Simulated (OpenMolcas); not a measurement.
# mPW1PW91/def2-SVP (Cholesky decomposition) run of SiO (SMILES O=[Si])

What is the vertical singlet–triplet gap of SiO at mPW1PW91/def2-SVP (Cholesky decomposition)? 

The results are computed with OpenMolcas 26.06.

**1. The system as given**

The species is SiO (2 atoms), meant as a singlet with charge 0. SMILES: `O=[Si]`. Geometry: relaxed at PBE0-D4/def2-TZVP.

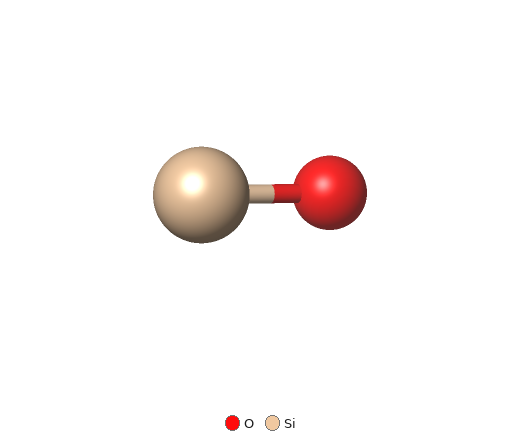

The structure, seen from a chosen angle (oxygen red, silicon light orange).

**2. A single-point energy at mPW1PW91/def2-SVP (Cholesky decomposition)**

File geom.xyz:

```xyz
2

O     -0.640700     0.231500    -0.324000
Si     0.640700    -0.231500     0.324000
```

File job.input:

```
&GATEWAY
 BasLib = $CurrDir
 Coord = geom.xyz
 Basis = def2-SVP
 Group = NoSym

&SEWARD
 High

&SCF
 KSDFT = HYB_GGA_XC_MPW1PW
 PrOrbitals = 0
```

The basis set def2-SVP is read from a file made from the Basis Set Exchange's data (not shown).

Command:

```
export MOLCAS_MEM=1860
pymolcas job.input > job.log
```

The log of the run:

```text
--- Start Module: gateway ---

                                              &GATEWAY

                       available to each process: 1.9 GB of memory, 1 thread

 Basis Set     1 Label: O.DEF2-SVP
 Basis set is read from library:.
 basistype.tbl is not found

 Basis Set     2 Label: SI.DEF2-SVP
 Basis set is read from library:.
 basistype.tbl is not found

++    Symmetry information:
      ---------------------

                    Character Table for C1

                             E
                    a        1  x, y, xy, Rz, z, xz, Ry, yz, Rx, I
--

++    Basis set information:
      ----------------------

      Basis set label: O.DEF2-SVP.........

      Electronic valence basis set:
      ------------------
      Associated Effective Charge   8.000000 au
      Associated Actual Charge      8.000000 au
      Nuclear Model: Point charge

      Shell  nPrim  nBasis  Cartesian Spherical Contaminant
         s       7       3        X
         p       4       2        X
         d       1       1                 X

      Basis set label: SI.DEF2-SVP.........

      Electronic valence basis set:
      ------------------
      Associated Effective Charge  14.000000 au
      Associated Actual Charge     14.000000 au
      Nuclear Model: Point charge

      Shell  nPrim  nBasis  Cartesian Spherical Contaminant
         s      10       4        X
         p       7       3        X
         d       1       1                 X
--

++    Molecular structure info:
      -------------------------

                    ************************************************
                    **** Cartesian Coordinates / bohr, angstrom ****
                    ************************************************

     Center  Label                x              y              z                     x              y              z
        1      O1              -1.210748       0.437472      -0.612271             -0.640700       0.231500      -0.324000
        2      SI2              1.210748      -0.437472       0.612271              0.640700      -0.231500       0.324000
--

            Nuclear Potential Energy             39.28333234 au

--- Stop Module: gateway /rc=_RC_ALL_IS_WELL_ ---

--- Start Module: seward ---

                                              &SEWARD

                       available to each process: 1.9 GB of memory, 1 thread

               SEWARD will generate:
                  Multipole Moment integrals up to order  2
                  Kinetic Energy integrals
                  Nuclear Attraction integrals (point charge)
                  One-Electron Hamiltonian integrals
                  Velocity integrals
                  Orbital angular momentum around (  0.3299  -0.1192   0.1668 )
                  Velocity quadrupole around (  0.3299  -0.1192   0.1668 )
                  Cholesky decomposed two-electron repulsion integrals
                   - CD Threshold:   1.00E-08

                   Integrals are discarded if absolute value <: 1.00E-40
                   Integral cutoff threshold is set to       <: 1.00E-40

            Nuclear Potential Energy             39.28333234 au

      Basis set specifications :
      Symmetry species         a
      Basis functions           32

--- Stop Module: seward /rc=_RC_ALL_IS_WELL_ ---

--- Start Module: scf ---

                                                &SCF

                       available to each process: 1.9 GB of memory, 1 thread

++    Input section:
      --------------

      Header of the integral files:

      Cartesian coordinates in angstrom:
      -----------------------------------------------------
      No.  Label        X            Y            Z
      -----------------------------------------------------
       1   O1        -0.64070000   0.23150000  -0.32400000
       2   SI2        0.64070000  -0.23150000   0.32400000
      -----------------------------------------------------
      Nuclear repulsion energy =   39.28333234
--

++    Orbital specifications:
      -----------------------

      Symmetry species               1
                                     a
      Frozen orbitals                0
      Occupied orbitals             11
      Secondary orbitals            21
      Deleted orbitals               0
      Total number of orbitals      32
      Number of basis functions     32
--

      Molecular charge                           0.000

      Numerical integration parameters
      --------------------------------
      Radial quadrature type:                         MHL
      Size of radial grid:                            75
      Lebedev angular grid:                           29
      Angular grid pruned with the crowding factor:  3.00E+00
                                 and fading factor:  6.00E+00
      Screening threshold for integral computation:   1.00E-11
      Radial quadrature accuracy:                     1.00E-25
      Maximum batch size:                             128
      AO values are stored on disk
      The same grid will be used for all iterations.

      DFT functional specifications
      -----------------------------
      Using Libxc version: 6.2.2
      Please cite the following reference:
      S. Lehtola, C. Steigemann, M. J.T. Oliveira, and M. A.L. Marques.,  SoftwareX 7, 1–5 (2018) doi:10.1016/j.softx.2017.11.002

      * mPW1PW

++    Optimization specifications:
      ----------------------------

      SCF Algorithm: LK-Cholesky
      LK screening threshold:                     4.50E-02
      Local-Exchange (LK) algorithm.
       - the density matrix is decomposed
      The actual AO density is used
      Number of density matrices in core                 5
      Maximum number of NDDO SCF iterations            400
      Maximum number of HF SCF iterations              400
      Threshold for SCF energy change             1.00E-09
      Threshold for density matrix                1.00E-04
      Threshold for Fock matrix                   1.50E-04
      Threshold for linear dependence             1.00E-09
      Threshold at which DIIS is turned on        1.50E-01
      Maximum depth in the DIIS procedure                5
      Maximum depth in the BFGS Hessian update          30
      Threshold at which QNR/C2DIIS is turned on  7.50E-02
      Threshold for Norm(delta) (QNR/C2DIIS)      1.00E-03
      All orbitals punched on: SCFORB
--

      Input vectors read from INPORB
      Orbital file label: *Guess orbitals

++ Convergence information
                                   [...]      iterations: Energy and convergence statistics

Iter     Tot. [...]      One-elec.       Two-elec.     Energy      Max Dij or  Max Fij      DNorm      TNorm      AccCon     Time
         Energy          Energy          Energy        Change      Delta Norm                                                in Sec.
   1  -364.261067335  -606.654430095   203.110030418   0.00E+00    9.14E-01*   1.90E-01*    6.71E+00   8.84E+01   None         0.
   2  -362.963827248  -598.912417564   196.665257974   1.30E+00*   3.80E-01*   8.41E-02*    7.26E+00   8.64E+01   EDIIS        0.
   3  -364.397083483  -603.560088268   199.879672443  -1.43E+00*   2.20E-01*   6.94E-02*    6.75E+00   8.75E+01   EDIIS        0.
   4  -364.489393484  -606.626579627   202.853853801  -9.23E-02*   8.56E-02*   3.55E-02*    6.64E+00   8.83E+01   EDIIS        0.
   5  -364.537738911  -604.640181183   200.819109930  -4.83E-02*   5.88E-03*   1.03E-02*    6.65E+00   8.78E+01   c2DIIS       0.
   6  -364.544776179  -605.261722111   201.433613590  -7.04E-03*   4.61E-03*   1.27E-03*    6.65E+00   8.80E+01   QNRc2DIIS    0.
   7  -364.544769790  -605.254766353   201.426664221   6.39E-06*   3.48E-03*   1.75E-03*    6.65E+00   8.80E+01   QNRc2DIIS    0.
   8  -364.544786339  -605.219012138   201.390893457  -1.65E-05*   1.44E-03*   7.50E-04*    6.65E+00   8.80E+01   QNRc2DIIS    0.
   9  -364.544791445  -605.242229403   201.414105616  -5.11E-06*   6.13E-05    1.88E-05     6.65E+00   8.80E+01   QNRc2DIIS    0.
  10  -364.544791449  -605.241714645   201.413590854  -4.10E-09*   7.71E-06    3.28E-06     6.65E+00   8.80E+01   QNRc2DIIS    0.
  11  -364.544791449  -605.241764701   201.413640910  -8.71E-11    8.28E-07    2.36E-07     6.65E+00   8.80E+01   QNRc2DIIS    0.

       Convergence after  11 Iterations
--

 *****************************************************************************************************************************
 *                                             SCF/KS-DFT Program, Final results                                             *
 *                                                       Final Results                                                       *
 *****************************************************************************************************************************

::    Total KS-DFT energy                            -364.5447914493
      One-electron energy                            -605.2417647011
      Two-electron energy                             201.4136409100
      Nuclear repulsion energy                         39.2833323419
      Kinetic energy (interpolated)                   363.4212869130
      Virial theorem                                    1.0030914660
      Total spin, S(S+1)                                0.0000000000
      Total spin, S                                     0.0000000000
      Max non-diagonal density matrix element           0.0000009322
      Max non-diagonal Fock matrix element              0.0000000782

      No orbitals printed

++    Molecular charges:
      ------------------

      Mulliken charges per centre
      ---------------------------

                O1      SI2
      Total    8.4001 13.5999

      N-E     -0.4001  0.4001

      Total electronic charge=   22.000000

      Total            charge=   -0.000000
--

++    Molecular properties:
      ---------------------

      Charge (e):
                      =   -0.0000
      Dipole Moment (debye):
      Origin of the operator (angstrom)=    0.1746   -0.0631    0.0883
                   X=  2.2712E+00               Y= -8.2064E-01               Z=  1.1485E+00           Total=  2.6741E+00
      Quadrupole Moment (debye*angstrom):
      Origin of the operator (angstrom)=    0.1746   -0.0631    0.0883
                  XX= -1.9126E+01              XY=  1.0730E+00              XZ= -1.5018E+00              YY= -1.6544E+01
                  YZ=  5.4263E-01              ZZ= -1.6916E+01
      In traceless form (debye*angstrom)
                  XX= -2.3962E+00              XY=  1.6096E+00              XZ= -2.2527E+00              YY=  1.4769E+00
                  YZ=  8.1395E-01              ZZ=  9.1928E-01
--

--- Stop Module: scf /rc=_RC_ALL_IS_WELL_ ---
--- Module scf spent 1 second ---

.##################.
.# Happy landing! #.
.##################.

    Timing: Wall=2.07 User=1.67 System=0.39
```

Run time: 2.3 s. Hardware: 1 thread of Arm Neoverse V1, shared host; peak memory 0.094 GiB.

(Part 1 of 2 ends here.)
